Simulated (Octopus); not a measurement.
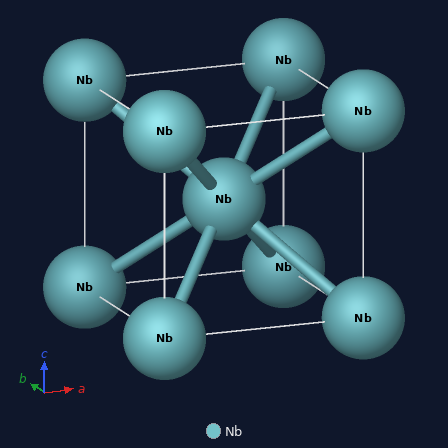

System: Nb, space group Im-3m (No. 229). The picture shows the conventional cell.

The given structure:
```
CELL_PARAMETERS angstrom
-1.66395 1.66395 1.66395
1.66395 -1.66395 1.66395
1.66395 1.66395 -1.66395
ATOMIC_POSITIONS crystal
Nb 0.00000 0.00000 0.00000
```

Computed with Octopus 16.4: DFT on a real-space grid with pseudopotentials, no spin polarisation; energies at scaled volumes of the given cell, shape and fractions fixed, counted from the fit's minimum, third-order Birch-Murnaghan fit. Level: PBEsol.

- k mesh: 11×11×11
- occupations: Fermi–Dirac
- smearing width: 0.05 eV
- potentials: pseudodojo_pbesol
- program settings: grid points 23,23,23

Describe the result: the energy against volume. The volume takes the values 17.32, 17.69, 18.06, 18.43, 18.80, 19.17, 19.53 Å³/atom.

A third-order Birch–Murnaghan fit gives V0 = 17.58 Å³/atom, B0 = 182 GPa and B′ = 3.5. The energy is 2 meV/atom at volume 17.32 Å³/atom and 105 meV/atom at 19.53 Å³/atom; the lowest computed point is at volume 17.69 Å³/atom (0 meV/atom).

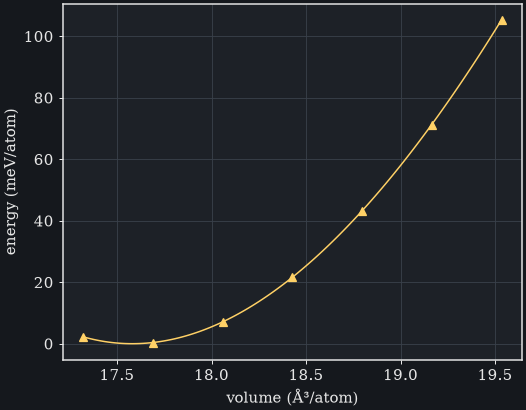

Run times: 8 timed runs behind this (PBEsol equation of state) took 3 to 24 min of wall time each (median 3.5 min), on one thread of Arm Neoverse V2. The hosts were shared with other jobs, which can slow a run.
